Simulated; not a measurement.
# Foreign atoms in Si₃N₄: formation energies and levels

Foreign atoms in Si₃N₄ (P6₃/m): Cd on a Si site (Cd_Si); Ca on a Si site (Ca_Si); P on a Si site (P_Si); Ta on a Si site (Ta_Si); Bi on a Si site (Bi_Si); Pt on a Si site (Pt_Si). All were run with PBEsol. Each line is the lowest formation energy of one defect, its slope the charge, its dots the transition levels. Chemical potentials are those of the pure elements.

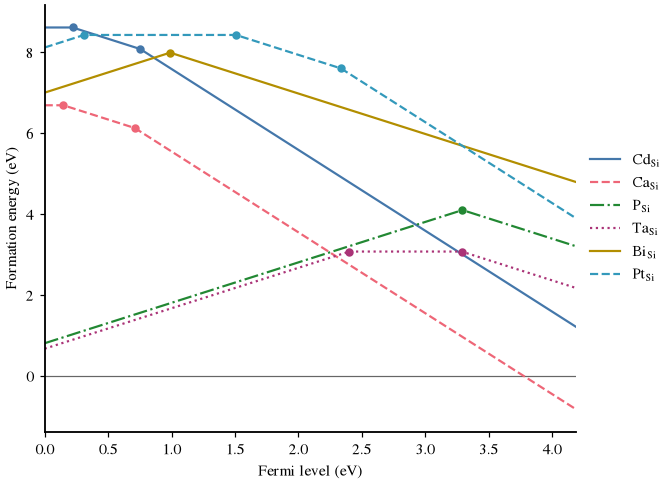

Ca_Si and Cd_Si are acceptors with their level in the gap; Ca_Si has the shallowest, 0.15 eV above the valence edge. P_Si, Ta_Si, Bi_Si and Pt_Si can act either way, depending on the Fermi level.

| defect | charge states | transition levels above the valence edge (eV) |
| --- | --- | --- |
| Cd_Si | 0 to −2 | 0/−1 at 0.22 and −1/−2 at 0.75 |
| Ca_Si | 0 to −2 | 0/−1 at 0.15 and −1/−2 at 0.71 |
| P_Si | +1 to −1 | +1/−1 at 3.29 |
| Ta_Si | +1 to −1 | +1/0 at 2.40 and 0/−1 at 3.29 |
| Bi_Si | +1 to −1 | +1/−1 at 0.99 |
| Pt_Si | +1 to −2 | +1/0 at 0.31, 0/−1 at 1.51 and −1/−2 at 2.33 |

Charged states carry finite-size corrections of up to 0.67 eV. Levels within about 0.2 eV of a band edge can't be told from shallow ones in a cell of 126 atoms. PBEsol gives a gap of 4.19 eV, probably less than the measured one, and it can misplace deep levels by an eV or more. Compounds of the foreign elements can set lower chemical potentials, which raises each defect's energy by an amount of its own and leaves its levels alone; so compare slopes and levels rather than heights.

Unless a measurement is named, the values are calculated.

Measured cost of this study's runs, whether or not they are used above, on shared hosts:

| run | level | formula | atoms | charge | k-mesh | cutoff | hardware | runs | wall time |
| --- | --- | --- | --- | --- | --- | --- | --- | --- | --- |
| relaxation of atoms | PBEsol | CdSi53N72; Si3N4 | 42 to 126 | -2 to 0 | 1×1×1 to 1×1×3 | 420 eV | 8 threads of Arm Neoverse V1 | 3 | 8 s to 4.1 min each |
| relaxation of atoms | PBEsol, spin-polarised | CdSi53N72 | 126 | -1 to +1 | 1×1×1 | 420 eV | 8 threads of Arm Neoverse V1 | 4 | 7.1 to 9.8 min each |
| SCF and bands | PBEsol | Si3N4 | 14 | 0 | 4×4×9 | 420 eV | 8 threads of Arm Neoverse V1 | 2 | 8.1 s each |
| SCF, from a saved state | PBEsol | CdSi53N72 | 126 | -2 to 0 | 2×2×2 | 420 eV | 8 threads of Arm Neoverse V1 | 6 | 2.1 to 3.5 min each |
| SCF and fields at the nuclei, from a saved state | PBEsol, spin-polarised | CdSi53N72 | 126 | -1 to +1 | 2×2×2 | 420 eV | 8 threads of Arm Neoverse V1 | 4 | 6.3 to 7.1 min each |
| SCF | PBEsol | Si3N4 | 42 | 0 | 2×2×6 | 420 eV | 8 threads of Arm Neoverse V1 | 1 | 11 s |
| place-levels (post-processing) | PBEsol | CdSi53N72 | 126 | 0 | – | – | 8 threads of Arm Neoverse V1 | 1 | 1.1 s |
| relaxation of atoms | PBEsol | CaSi53N72; Si3N4; Si53BiN72 | 42 to 126 | -2 to +1 | 1×1×1 to 1×1×3 | 420 eV | 4 threads of Intel Xeon Platinum 8259CL at 2.50GHz (Skylake/Cascade Lake) | 6 | 14 s to 11 min each |
| relaxation of atoms | PBEsol, spin-polarised | CaSi53N72; Si53BiN72 | 126 | -1 to +1 | 1×1×1 | 420 eV | 4 threads of Intel Xeon Platinum 8259CL at 2.50GHz (Skylake/Cascade Lake) | 6 | 7.3 to 29 min each |
| SCF and bands | PBEsol | Si3N4 | 14 | 0 | 4×4×9 | 420 eV | 4 threads of Intel Xeon Platinum 8259CL at 2.50GHz (Skylake/Cascade Lake) | 4 | 15 to 19 s each |
| SCF, from a saved state | PBEsol | CaSi53N72; Si53BiN72 | 126 | -2 to +1 | 2×2×2 | 420 eV | 4 threads of Intel Xeon Platinum 8259CL at 2.50GHz (Skylake/Cascade Lake) | 8 | 3.2 to 5.3 min each |
| SCF and fields at the nuclei, from a saved state | PBEsol, spin-polarised | CaSi53N72; Si53BiN72 | 126 | -1 to +1 | 2×2×2 | 420 eV | 4 threads of Intel Xeon Platinum 8259CL at 2.50GHz (Skylake/Cascade Lake) | 6 | 6.8 to 12 min each |
| SCF | PBEsol | Si3N4 | 42 | 0 | 2×2×6 | 420 eV | 4 threads of Intel Xeon Platinum 8259CL at 2.50GHz (Skylake/Cascade Lake) | 2 | 20 to 22 s each |
| place-levels (post-processing) | PBEsol | CaSi53N72; Si53BiN72 | 126 | 0 | – | – | 4 threads of Intel Xeon Platinum 8259CL at 2.50GHz (Skylake/Cascade Lake) | 2 | 1.6 to 1.8 s each |
| relaxation of atoms | PBEsol | Si53PN72; Si3N4 | 42 to 126 | -1 to +1 | 1×1×1 to 1×1×3 | 420 eV | 8 threads of Arm Neoverse V2 | 3 | 7.4 s to 4.4 min each |
| relaxation of atoms | PBEsol, spin-polarised | Si53PN72 | 126 | 0 | 1×1×1 | 420 eV | 8 threads of Arm Neoverse V2 | 1 | 8.5 min |
| SCF and bands | PBEsol | Si3N4 | 14 | 0 | 4×4×9 | 420 eV | 8 threads of Arm Neoverse V2 | 2 | 7.4 to 7.5 s each |
| SCF, from a saved state | PBEsol | Si53PN72 | 126 | -1 to +1 | 2×2×2 | 420 eV | 8 threads of Arm Neoverse V2 | 2 | 2 to 2.1 min each |
| SCF, from a saved state | PBEsol, spin-polarised | Si53PN72 | 126 | 0 | 2×2×2 | 420 eV | 8 threads of Arm Neoverse V2 | 2 | 5.2 to 5.3 min each |
| SCF and fields at the nuclei, from a saved state | PBEsol, spin-polarised | Si53PN72 | 126 | 0 | 2×2×2 | 420 eV | 8 threads of Arm Neoverse V2 | 1 | 4.7 min |
| SCF | PBEsol | Si3N4 | 42 | 0 | 2×2×6 | 420 eV | 8 threads of Arm Neoverse V2 | 1 | 11 s |
| place-levels (post-processing) | PBEsol | Si53PN72 | 126 | 0 | – | – | 8 threads of Arm Neoverse V2 | 1 | 0.43 s |
| relaxation of atoms | PBEsol | TaSi53N72; Si3N4; Si53PtN72 | 42 to 126 | -2 to +1 | 1×1×1 to 1×1×3 | 420 eV | 4 threads of Arm Neoverse V1 | 6 | 11 s to 8.7 min each |
| relaxation of atoms | PBEsol, spin-polarised | TaSi53N72; Si53PtN72 | 126 | -2 to +1 | 1×1×1 | 420 eV | 4 threads of Arm Neoverse V1 | 7 | 8 to 24 min each |
| SCF and bands | PBEsol | Si3N4 | 14 | 0 | 4×4×9 | 420 eV | 4 threads of Arm Neoverse V1 | 4 | 12 to 14 s each |
| SCF, from a saved state | PBEsol | TaSi53N72; Si53PtN72 | 126 | -2 to +1 | 2×2×2 | 420 eV | 4 threads of Arm Neoverse V1 | 9 | 3.5 to 5.2 min each |
| SCF, from a saved state | PBEsol, spin-polarised | TaSi53N72 | 126 | 0 | 2×2×2 | 420 eV | 4 threads of Arm Neoverse V1 | 3 | 8.9 to 9.1 min each |
| SCF and fields at the nuclei, from a saved state | PBEsol, spin-polarised | TaSi53N72; Si53PtN72 | 126 | -2 to +1 | 2×2×2 | 420 eV | 4 threads of Arm Neoverse V1 | 7 | 7.7 to 10 min each |
| SCF | PBEsol | Si3N4 | 42 | 0 | 2×2×6 | 420 eV | 4 threads of Arm Neoverse V1 | 2 | 17 to 21 s each |
| place-levels (post-processing) | PBEsol | TaSi53N72; Si53PtN72 | 126 | 0 | – | – | 4 threads of Arm Neoverse V1 | 2 | 0.71 to 1.2 s each |
| SCF, from a saved state | PBEsol, spin-polarised | Si53BiN72 | 126 | 0 | 2×2×2 | 420 eV | 4 threads of Intel Xeon Platinum 8259CL at 2.50GHz (Skylake/Cascade Lake) | 3 | 7.2 to 8.1 min each |

Each time is that of one step. Some steps read the files of earlier runs, which need not all be listed here.
